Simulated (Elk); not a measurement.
# Fixed-spin-moment curve of HfCo

How stiff is the moment of HfCo, and are there other minima?

Main program and level: Elk 11.2.3 (patched build); PBE; all-electron APW+lo, Dirac cores, scalar-relativistic bands.

### 1. The starting structure

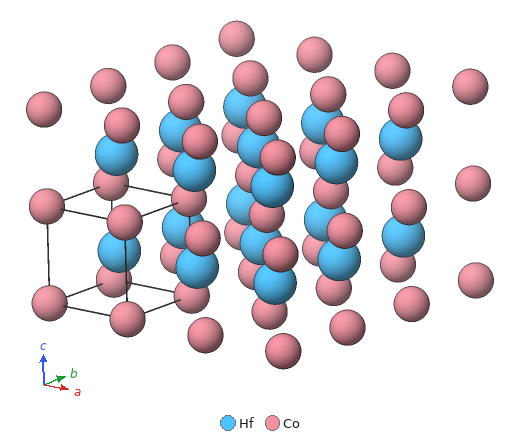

The cell as given, from a free direction (hafnium blue, cobalt pink). 3×3×2 cells are drawn. Some periodic images of atoms are drawn too.

The settings of this session are not all sound (see the inputs), so it shows what such settings give, not the properties of the crystal.

### 2. Unconstrained state

The free run shows where the moment settles by itself and gives the state from which the held runs start.

The last three numbers of an atom's line are a seed field in its sphere. It points against the wanted moment and shrinks by the factor reducebf each loop.

Input file elk.in:

```
tasks
  0

xctype
  20

rgkmax
  7.0

nempty
  20

swidth
  0.002

reducebf
  0.5

epsengy
  1e-05

maxscl
  120

lmaxi
  3

vkloff
  0.500000 0.500000 0.500000

spinpol
  .true.

sppath
  './'

avec
  5.97909345832 0.00000000000 0.00000000000
  0.00000000000 5.97909345832 0.00000000000
  0.00000000000 0.00000000000 5.97909345832

atoms
  2
  'Hf.in'
  1
  0.5000000000 0.5000000000 0.5000000000   0.000000 0.000000 0.000000
  'Co.in'
  1
  0.0000000000 0.0000000000 0.0000000000   0.000000 0.000000 -0.060000

ngridk
  4 4 4
```

Command:

```bash
$ OMP_NUM_THREADS=2 elk
```

Numbers of over 12 decimals in the logs are rounded to 6 here.

What it wrote:

```text
Warning(gndstate): core states of species 2 leak from the muffin-tin :   0.5717936215E-03

--- INFO.OUT ---
┌─────────────────────────┐
│ Elk code version 11.2.3 │
└─────────────────────────┘

All units are atomic (Hartree, Bohr, etc.)

┌─────────────────────────────────────────────────┐
│ Ground-state run starting from atomic densities │
└─────────────────────────────────────────────────┘

Lattice vectors :
   5.979093458       0.000000000       0.000000000
   0.000000000       5.979093458       0.000000000
   0.000000000       0.000000000       5.979093458

Reciprocal lattice vectors :
   1.050859190       0.000000000       0.000000000
   0.000000000       1.050859190       0.000000000
   0.000000000       0.000000000       1.050859190

Unit cell volume      :    213.7499519
Brillouin zone volume :    1.160469096

Muffin-tin inner radius fraction :   0.1000000000E-01

Nuclei treated as point charges

Species : 1 (Hf)
 parameters loaded from : Hf.in
 name : hafnium
 nuclear charge    :   -72.00000000
 electronic charge :    72.00000000
 atomic mass :    325367.3659
 muffin-tin radius :    2.761255984
 number of radial points in muffin-tin :   1393
 inner part over the whole radius :   0.9982070147E-02
 number on inner part of muffin-tin    :    999
 approximate nuclear radius :   0.1000320365E-03
 number of mesh points to nuclear radius :    518
 atomic positions (lattice), magnetic fields (Cartesian) :
  1 :   0.00000000  0.00000000  0.00000000    0.00000000  0.00000000  0.00000000

Species : 2 (Co)
 parameters loaded from : Co.in
 name : cobalt
 nuclear charge    :   -27.00000000
 electronic charge :    27.00000000
 atomic mass :    107428.6517
 muffin-tin radius :    2.366790843
 number of radial points in muffin-tin :    993
 inner part over the whole radius :   0.9881816552E-02
 number on inner part of muffin-tin    :    700
 approximate nuclear radius :   0.7243775530E-04
 number of mesh points to nuclear radius :    333
 atomic positions (lattice), magnetic fields (Cartesian) :
  1 :   0.50000000  0.50000000  0.50000000    0.00000000  0.00000000 -0.06000000

Total number of atoms per unit cell :    2
Total muffin-tin volume :    143.7230110
 ratio of muffin-tin to unit cell volume :   0.6723885069

Spin treatment :
 spin-polarised
 global magnetic field (Cartesian) :    0.000000000       0.000000000       0.000000000
 collinear magnetisation in z-direction

Number of Bravais lattice symmetries :   48
Number of crystal symmetries         :   48
Crystal has inversion symmetry
Real symmetric eigensolver will be used

k-point grid :      4     4     4
k-point offset :   0.5000000000      0.5000000000      0.5000000000
k-point set is reduced with full crystal symmetry group
Total number of k-points :        4

Muffin-tin radius times maximum |G+k| :    7.000000000
 using average radius
Maximum |G+k| for APW functions       :    2.730084275
Maximum (1/2)|G+k|²                   :    3.726680073
Maximum |G| for potential and density :    12.00000000
Constant for pseudocharge density :    8
 order of it for each species :   15  15
 order of it for pair densities of each species (exact exchange by exxq0 0: 15) :   11   8
Radial integration step length :    1

G-vector grid sizes :     24    24    24
Number of G-vectors :     6235

Maximum angular momentum used for
 APW functions            :    8
 outer part of muffin-tin :    6
 inner part of muffin-tin :    3

Total nuclear charge    :   -99.00000000
Total core charge       :    58.00000000
Total valence charge    :    41.00000000
Total excess charge     :    0.000000000
Total electronic charge :    99.00000000

Effective Wigner radius, rₛ :   0.8017901942

Number of empty states         :     40
Total number of valence states :    122
Total number of core states    :     58

Third-order local-orbitals added for an l without core states : T
Total number of local-orbitals :     56

Exchange-correlation functional :     20     0     0
 Perdew-Burke-Ernzerhof, Phys. Rev. Lett. 77, 3865 (1996)
 gradient requirement :    1
 generalised gradient approximation (GGA)

Smearing type :    3
 Fermi-Dirac
Smearing width :   0.2000000000E-02
Effective electronic temperature (K) :    631.5500496

Mixing type :    3
 Broyden mixing, J. Phys. A: Math. Gen. 17, L317 (1984)

Kohn-Sham potential initialised from atomic data

┌──────────────────────────────┐
│ Self-consistent loop started │
└──────────────────────────────┘

┌─────────────────┐
│ Loop number : 1 │
└─────────────────┘

Energies :
 Fermi                       :     0.205833
 sum of occupied eigenvalues :     -10041.535308678
 electron kinetic            :      18302.639033099
 core electron kinetic       :      17628.951113200
 Coulomb                     :     -34424.133887119
 Coulomb potential           :     -27860.340169262
 nuclear-nuclear             :     -1663.7026314577
 electron-nuclear            :     -37702.720075702
 Hartree                     :      4942.2888200404
 Madelung                    :     -20493.963802488
 xc potential                :     -483.76527333715
 xc effective B-field        :    -0.34296019908892E-01
 external B-field            :      0.000000
 exchange                    :     -364.30804127358
 correlation                 :     -5.610374
 electron entropic           :    -0.98764225725769E-05
 total energy                :     -16491.413279398
 (external B-field energy excluded from total)

Density of states at Fermi energy :   0.2931724708
 (states/Hartree/unit cell)

Estimated indirect band gap :   0.2932030118E-01
 from k-point 3 to k-point 4
Estimated direct band gap   :   0.2988532022E-01
 at k-point 3

Charges :
 core                        :    58.00000000
 valence                     :    41.00000000
 interstitial                :    2.173066565
 muffin-tins (core leakage)
  species : 1 (Hf)
   atom 1                    :    69.88057239     (  0.1667452665E-06)
  species : 2 (Co)
   atom 1                    :    26.94636105     (  0.5708784653E-03)
 total in muffin-tins        :    96.82693343
 total calculated charge     :    98.99843149
 total charge                :    99.00000000
 error                       :   0.1568506542E-02

Moments :
 interstitial                :  -0.8130988923E-01
 muffin-tins
  species : 1 (Hf)
   atom 1                    :  -0.9290040472E-01
  species : 2 (Co)
   atom 1                    :    1.173805235
 total in muffin-tins        :    1.080904830
 total moment                :   0.9995949411

┌─────────────────┐
│ Loop number : 2 │
└─────────────────┘

Energies :
 Fermi                       :     0.208007
 sum of occupied eigenvalues :     -10041.528384294
 electron kinetic            :      18302.698041195
 core electron kinetic       :      17628.927272238
 Coulomb                     :     -34423.924748485
 Coulomb potential           :     -27860.282448053
 nuclear-nuclear             :     -1663.7026314577
 electron-nuclear            :     -37702.355960531
 Hartree                     :      4942.1338435038
 Madelung                    :     -20493.783524459
 xc potential                :     -483.87361696936
 xc effective B-field        :    -0.36064858761303E-01
 external B-field            :      0.000000
 exchange                    :     -364.26313622900
 correlation                 :     -5.610364
 electron entropic           :    -0.93057379402130E-05
 total energy                :     -16491.100217045
 (external B-field energy excluded from total)

Density of states at Fermi energy :   0.2750339477
 (states/Hartree/unit cell)

Estimated indirect band gap :   0.2939860948E-01
 from k-point 3 to k-point 3
Estimated direct band gap   :   0.2939860948E-01
 at k-point 3

Charges :
 core                        :    58.00000000
 valence                     :    41.00000000
 interstitial                :    2.191820712
 muffin-tins (core leakage)
  species : 1 (Hf)
   atom 1                    :    69.91659542     (  0.1655428719E-06)
  species : 2 (Co)
   atom 1                    :    26.89158387     (  0.5733614430E-03)
 total in muffin-tins        :    96.80817929
 total calculated charge     :    98.99843156
 total charge                :    99.00000000
 error                       :   0.1568442426E-02

Moments :
 interstitial                :  -0.9043624921E-01
 muffin-tins
  species : 1 (Hf)
   atom 1                    :  -0.1088352272
  species : 2 (Co)
   atom 1                    :    1.199010671
 total in muffin-tins        :    1.090175444
 total moment                :   0.9997391947

RMS change in Kohn-Sham potential (target) :    3.995536158     (  0.1000000000E-05)
Absolute change in total energy (target)   :   0.3130623530     (  0.1000000000E-04)

[... loops 3 to 19 left out ...]

┌──────────────────┐
│ Loop number : 20 │
└──────────────────┘

Energies :
 Fermi                       :     0.346407
 sum of occupied eigenvalues :     -10034.531825650
 electron kinetic            :      18303.213515056
 core electron kinetic       :      17628.951743533
 Coulomb                     :     -34424.900024769
 Coulomb potential           :     -27854.767558872
 nuclear-nuclear             :     -1663.7026314577
 electron-nuclear            :     -37709.896197822
 Hartree                     :      4948.6988045108
 Madelung                    :     -20497.516245333
 xc potential                :     -482.94191310323
 xc effective B-field        :    -0.35868524127276E-01
 external B-field            :      0.000000
 exchange                    :     -364.02819658782
 correlation                 :     -5.613296
 electron entropic           :    -0.53180971191798E-04
 total energy                :     -16491.328055609
 (external B-field energy excluded from total)

Density of states at Fermi energy :    1.948486716
 (states/Hartree/unit cell)

Estimated indirect band gap :   0.2210168930E-01
 from k-point 3 to k-point 2
Estimated direct band gap   :   0.2359452262E-01
 at k-point 3

Charges :
 core                        :    58.00000000
 valence                     :    41.00000000
 interstitial                :    2.299444911
 muffin-tins (core leakage)
  species : 1 (Hf)
   atom 1                    :    70.47582690     (  0.1345897473E-06)
  species : 2 (Co)
   atom 1                    :    26.22472818     (  0.5717937025E-03)
 total in muffin-tins        :    96.70055509
 total calculated charge     :    98.99853453
 total charge                :    99.00000000
 error                       :   0.1465471550E-02

Moments :
 interstitial                :  -0.6311404114E-01
 muffin-tins
  species : 1 (Hf)
   atom 1                    :  -0.7605754994E-01
  species : 2 (Co)
   atom 1                    :    1.138514693
 total in muffin-tins        :    1.062457143
 total moment                :   0.9993431017

RMS change in Kohn-Sham potential (target) :   0.8103641530E-06 (  0.1000000000E-05)
Absolute change in total energy (target)   :   0.6756079529E-05 (  0.1000000000E-04)

Convergence targets achieved

┌──────────────────┐
│ Loop number : 21 │
└──────────────────┘

Energies :
 Fermi                       :     0.346406
 sum of occupied eigenvalues :     -10034.531834990
 electron kinetic            :      18303.213529722
 core electron kinetic       :      17628.951742062
 Coulomb                     :     -34424.900039122
 Coulomb potential           :     -27854.767562635
 nuclear-nuclear             :     -1663.7026314577
 electron-nuclear            :     -37709.896222192
 Hartree                     :      4948.6988145276
 Madelung                    :     -20497.516257805
 xc potential                :     -482.94193403428
 xc effective B-field        :    -0.35868283980360E-01
 external B-field            :      0.000000
 exchange                    :     -364.02819833797
 correlation                 :     -5.613296
 electron entropic           :    -0.53181325272929E-04
 total energy                :     -16491.328057063
 (external B-field energy excluded from total)

Density of states at Fermi energy :    1.948503500
 (states/Hartree/unit cell)

Estimated indirect band gap :   0.2210165398E-01
 from k-point 3 to k-point 2
Estimated direct band gap   :   0.2359445293E-01
 at k-point 3

Charges :
 core                        :    58.00000000
 valence                     :    41.00000000
 interstitial                :    2.299444539
 muffin-tins (core leakage)
  species : 1 (Hf)
   atom 1                    :    70.47582516     (  0.1345875944E-06)
  species : 2 (Co)
   atom 1                    :    26.22473030     (  0.5717936215E-03)
 total in muffin-tins        :    96.70055546
 total calculated charge     :    98.99853453
 total charge                :    99.00000000
 error                       :   0.1465471932E-02

Moments :
 interstitial                :  -0.6311265265E-01
 muffin-tins
  species : 1 (Hf)
   atom 1                    :  -0.7605676680E-01
  species : 2 (Co)
   atom 1                    :    1.138512539
 total in muffin-tins        :    1.062455772
 total moment                :   0.9993431193

┌──────────────────────────────┐
│ Self-consistent loop stopped │
└──────────────────────────────┘

Warning : core states of species 2 leak from the muffin-tin :   0.5717936215E-03

Wrote STATE.OUT
```

The job ended after 20 s (2 threads of Arm Neoverse V2, shared host; peak memory 0.19 GiB; 37 s of CPU time).

Spin moment in the muffin-tin sphere by atom:

```csv
atom,spin moment in the muffin-tin sphere (μB)
Hf1,-0.08
Co2,1.14
```

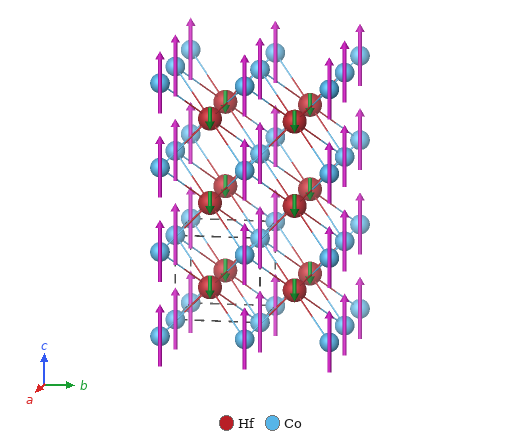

Spin moment in the muffin-tin sphere as arrows, the longest 1.14 μB. Up and down stand for the sign. Arrows give size and sign along the axis of quantisation, drawn up and down the page. Each arrow also spans its atom, so small moments look longer than they are. The two directions have two colours. 2×2×3 cells are drawn. Some periodic images of atoms are drawn too.

Read from the output:

```
density of states at the Fermi level : 0.07161 states/eV/cell
moment between the spheres           : -0.06311 μB
magnetization                        : 0.9993 μB
final state                          : ferromagnetic
```

After 21 cycles the largest moment stands at 1.14 μB.

### 3. Moment fixed at 0.8 μB

Holding the total moment away from its free value maps the energy around and beyond the minimum.

A uniform field is adjusted until the total moment meets the target; the run goes on from the state before.

elk.in: that of step 2 with these lines changed.

```diff
@@ -1,3 +1,3 @@
 tasks
-  0
+  1
 
@@ -33,2 +33,11 @@
 
+fsmtype
+  1
+
+momfix
+  0.000000 0.000000 0.800000
+
+taufsm
+  0.005
+
 sppath
@@ -48,3 +57,3 @@
   1
-  0.0000000000 0.0000000000 0.0000000000   0.000000 0.000000 -0.060000
+  0.0000000000 0.0000000000 0.0000000000   0.000000 0.000000 -0.000060
```

Command:

```bash
$ OMP_NUM_THREADS=2 elk
```

What it wrote:

```text
Warning(gndstate): core states of species 2 leak from the muffin-tin :   0.5731141745E-03

--- INFO.OUT ---
┌─────────────────────────┐
│ Elk code version 11.2.3 │
└─────────────────────────┘

All units are atomic (Hartree, Bohr, etc.)

┌──────────────────────────────────────────┐
│ Ground-state run resuming from STATE.OUT │
└──────────────────────────────────────────┘

Lattice vectors :
   5.979093458       0.000000000       0.000000000
   0.000000000       5.979093458       0.000000000
   0.000000000       0.000000000       5.979093458

Species : 1 (Hf)
 muffin-tin radius :    2.761255984
 atomic positions (lattice), magnetic fields (Cartesian) :
  1 :   0.00000000  0.00000000  0.00000000    0.00000000  0.00000000  0.00000000

Species : 2 (Co)
 muffin-tin radius :    2.366790843
 atomic positions (lattice), magnetic fields (Cartesian) :
  1 :   0.50000000  0.50000000  0.50000000    0.00000000  0.00000000  0.00000000

Total number of atoms per unit cell :    2
Total muffin-tin volume :    143.7230110
 ratio of muffin-tin to unit cell volume :   0.6723885069

Spin treatment :
 spin-polarised
 global magnetic field (Cartesian) :    0.000000000       0.000000000       0.000000000
 collinear magnetisation in z-direction
 fixed spin moment (FSM) calculation, type :    1
  fixing total moment to (Cartesian) :
     0.000000000       0.000000000      0.8000000000

Number of Bravais lattice symmetries :   48
Number of crystal symmetries         :   48
Crystal has inversion symmetry
Real symmetric eigensolver will be used

k-point grid :      4     4     4
k-point offset :   0.5000000000      0.5000000000      0.5000000000
k-point set is reduced with full crystal symmetry group
Total number of k-points :        4

Muffin-tin radius times maximum |G+k| :    7.000000000
 using average radius
Maximum |G+k| for APW functions       :    2.730084275
Maximum (1/2)|G+k|²                   :    3.726680073
Maximum |G| for potential and density :    12.00000000
Constant for pseudocharge density :    8
 order of it for each species :   15  15
 order of it for pair densities of each species (exact exchange by exxq0 0: 15) :   11   8
Radial integration step length :    1

G-vector grid sizes :     24    24    24
Number of G-vectors :     6235

Maximum angular momentum used for
 APW functions            :    8
 outer part of muffin-tin :    6

Number of empty states         :     40
Total number of valence states :    122
Total number of core states    :     58

Third-order local-orbitals added for an l without core states : T
Total number of local-orbitals :     56

Exchange-correlation functional :     20     0     0
 Perdew-Burke-Ernzerhof, Phys. Rev. Lett. 77, 3865 (1996)
 gradient requirement :    1
 generalised gradient approximation (GGA)

Smearing type :    3
 Fermi-Dirac
Smearing width :   0.2000000000E-02
Effective electronic temperature (K) :    631.5500496

Mixing type :    1
 Adaptive linear mixing

Potential read in from STATE.OUT

┌──────────────────────────────┐
│ Self-consistent loop started │
└──────────────────────────────┘

[... earlier loops left out ...]

┌──────────────────┐
│ Loop number : 97 │
└──────────────────┘

Energies :
 Fermi                       :     0.348575
 sum of occupied eigenvalues :     -10034.524441937
 electron kinetic            :      18303.197068570
 core electron kinetic       :      17628.951429609
 Coulomb                     :     -34424.884817489
 Coulomb potential           :     -27854.754196640
 nuclear-nuclear             :     -1663.7026314577
 electron-nuclear            :     -37709.900428101
 Hartree                     :      4948.7182420690
 Madelung                    :     -20497.507719169
 xc potential                :     -482.94840531722
 xc effective B-field        :    -0.25105636236272E-01
 external B-field            :      0.000000
 exchange                    :     -364.02423967623
 correlation                 :     -5.613752
 electron entropic           :    -0.93830503458643E-03
 total energy                :     -16491.326678504
 (external B-field energy excluded from total)

Density of states at Fermi energy :    72.50986240
 (states/Hartree/unit cell)

Estimated indirect band gap :   0.3385851648E-02
 from k-point 3 to k-point 4
Estimated direct band gap   :   0.1150854230E-01
 at k-point 3

Charges :
 core                        :    58.00000000
 valence                     :    41.00000000
 interstitial                :    2.295517489
 muffin-tins (core leakage)
  species : 1 (Hf)
   atom 1                    :    70.47258088     (  0.1344969291E-06)
  species : 2 (Co)
   atom 1                    :    26.23190163     (  0.5731141745E-03)
 total in muffin-tins        :    96.70448251
 total calculated charge     :    98.99854400
 total charge                :    99.00000000
 error                       :   0.1455998793E-02

Moments :
 interstitial                :  -0.6382123533E-01
 muffin-tins
  species : 1 (Hf)
   atom 1                    :  -0.8812574472E-01
  species : 2 (Co)
   atom 1                    :   0.9518629128
 total in muffin-tins        :   0.8637371681
 total moment                :   0.7999159327

FSM global effective field   :   0.7747424713E-02

┌──────────────────────────────┐
│ Self-consistent loop stopped │
└──────────────────────────────┘

Warning : core states of species 2 leak from the muffin-tin :   0.5731141745E-03

Wrote STATE.OUT
```

It took 90 s on 2 threads; peak memory 0.19 GiB; 2.8 min of CPU time.

Numbers from this step:

```
magnetization : 0.7999 μB
```

It lies 37.5 meV a cell above the free run.

[end of part 1 of 2]

[Logs and program files are shortened in this print: banners, set-up blocks, solver, clock and traceback lines can be left out without a mark of their own.]

[Logs are printed without paths, hosts, clocks, repeated set-up lines and the standing remarks that a program may print on its own settings, such as how far it seeks lower states.]

[Hosts, paths, dates, database ids (printed as entryN), source tags and the programs' standing remarks are cut or masked in the printed files.]

[Where a cell is said to come from a database of computed structures, the database is the Materials Project.]
